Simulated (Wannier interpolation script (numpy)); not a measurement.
# Spin Hall conductivity of YSb

YSb in the cubic space group Fm3̄m, with a = 6.190 Å. PBE with spin–orbit coupling in the unnamed code, Wannier interpolation from 4 × 4 × 4 to 88 × 88 × 88 k-points, with Fermi occupations at 100 K. σ^z_xy is the flow along x of spin along z, driven by a field along y. Values are in (ħ/e) S/cm and double in the other common unit, ħ/2e. In this cubic crystal one number holds for every such set of perpendicular axes, up to the sign.

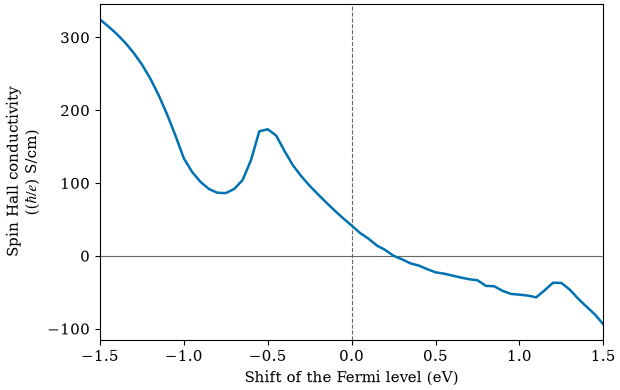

The spin Hall conductivity of the neutral crystal, at zero shift, is 42 (ħ/e) S/cm. It is sensitive to the filling: within 0.1 eV to either side it ranges from 24 to 62 (ħ/e) S/cm. The curve crosses zero at about +0.25 eV. The curve lies farthest from zero at −1.50 eV, the edge of the range, with 325 (ħ/e) S/cm. Other potentials or Wannier functions can move such values by a tenth or more. Small kinks in the curve can come from the finite mesh. The bands are held fixed while the Fermi level moves. The sum holds the intrinsic contribution only, without scattering.

Values given without a source come from calculations.

Run time: 40 s on 2 threads of Arm Neoverse V1, shared host (Wannier interpolation script, sums over meshes up to 88×88×88, PBE, spin-orbit, YSb, 2 atoms, k-mesh 4×4×4, cutoff 420 eV). The earlier runs whose files it reads are not counted.
